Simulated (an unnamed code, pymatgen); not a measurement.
# The cell of CuAsS by four functionals, against the measured one

CuAsS, orthorhombic, space group Pnma (No. 62), a = 11.347 Å, b = 3.753 Å and c = 5.453 Å, as measured (doi:10.1107/S1600536808004492). The cell and the atoms were relaxed at zero pressure with four functionals in the unnamed code.

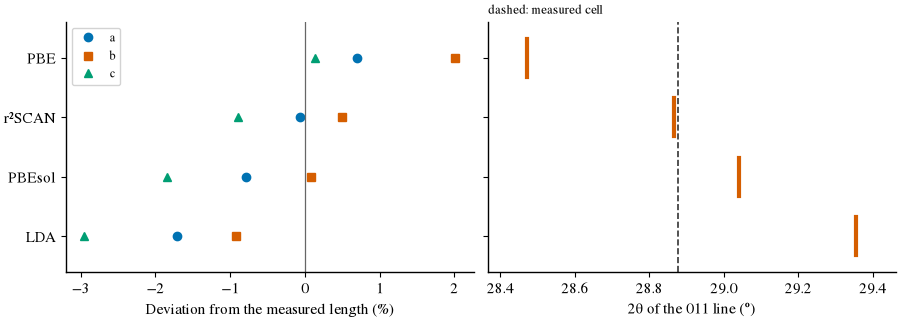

r²SCAN comes closest to the measured volume (−0.5 %); LDA gives the smallest cell (−5.5 %) and PBE the largest (+2.9 %). LDA, PBEsol and PBE follow in their usual order: LDA binds most strongly, PBE least. In a powder pattern that matters: with Cu Kα radiation (1.5418 Å) the (011) line stands at 28.88° for the measured cell and between 28.47° and 29.36° for the computed ones. The computed cells leave out thermal expansion and zero-point motion, which usually make a real cell slightly larger; it was measured at 298 K.

```
functional   a (Å)  b (Å)  c (Å)  volume (%)
  measured  11.347  3.753  5.453            
       LDA  11.153  3.719  5.292        −5.5
    PBEsol  11.257  3.756  5.353        −2.5
    r²SCAN  11.340  3.772  5.404        −0.5
       PBE  11.426  3.829  5.460        +2.9
```

Run times and hardware (CuAsS), all on 4 threads of Arm Neoverse V1, shared host:

| program | run | level | atoms | k-mesh | cutoff | wall time |
| --- | --- | --- | --- | --- | --- | --- |
| pymatgen | X-ray powder pattern | – | – | – | – | 3.2 s |
| unnamed code | cell relaxation | PBEsol, spin-polarised | 12 | 3×7×5 | 420 eV | 2.2 min |
| unnamed code | cell relaxation | r2SCAN, spin-polarised | 12 | 3×7×5 | 500 eV | 4.8 min |
| unnamed code | cell relaxation | LDA, spin-polarised | 12 | 3×7×5 | 420 eV | 2.4 min |
| unnamed code | cell relaxation | PBE, spin-polarised | 12 | 3×7×5 | 420 eV | 3.1 min |
